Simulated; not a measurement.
The input:

```
crystal:
  lattice:
    - [-3.4752543979, 3.4752543979, 3.4752543979]
    - [3.4752543979, -3.4752543979, 3.4752543979]
    - [3.4752543979, 3.4752543979, -3.4752543979]
  atoms:
    - { symbol: Sn, position: [0.0, 0.0, 0.0] }
    - { symbol: Sb, position: [0.0, 0.0, 0.5] }
    - { symbol: Sb, position: [0.5, 0.0, 0.0] }
    - { symbol: Sb, position: [0.0, 0.5, 0.0] }
    - { symbol: Sb, position: [0.5, 0.5, 0.5] }
basis:
  ecutwfc: 420
kpoints:
  mp_grid: { grid: [8, 8, 8] }
  band_path:
    path:
      - [[0.0, 0.0, 0.0], [0.5, -0.5, 0.5], [0.0, 0.0, 0.5], [0.0, 0.0, 0.0], [0.25, 0.25, 0.25], [0.5, -0.5, 0.5]]
      - [[0.25, 0.25, 0.25], [0.0, 0.0, 0.5]]
    npoints: 14
hamiltonian:
  xc: pbe
scf:
  occupations: { method: gaussian, width: 0.1 }
  n_extra_bands: 12
output:
  forces: true
  stress: true
  eigenvalues: true
  populations: true
  dos: { projected: true, de: 0.02, nscf_kmesh: { grid: [10, 10, 10] } }
  bader: true
  write_density: true
  write_potential: true
  elf: true
  volumetric_format: npy
```

Command:
```bash
dft run input.yaml --threads 1 --pin off --max-ram 2048MiB --backend cpu --events-out ev --progress --plain --runs-dir out
```

What does the calculation give for the electronic structure? The path is Γ–H–N–Γ–P–H|P–N.

A metal: 6 bands cross the Fermi level along this path. Bands cross the Fermi level on every line of the path. At Γ the nearest levels lie 2.73 eV below and 1.29 eV above the Fermi level.

The structure is an invented one, so it need not be a known or stable phase.

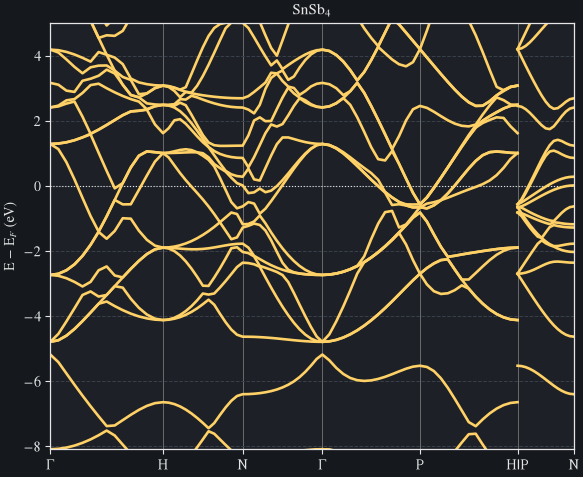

Band structure. Energies are counted from the Fermi level.

Timing: the PBE single point behind this (5 atoms in its input) took 1.7 min (wall time) on one thread of Arm Neoverse N1, with a peak memory of 0.66 GiB. The host was shared, and the program was a development build.
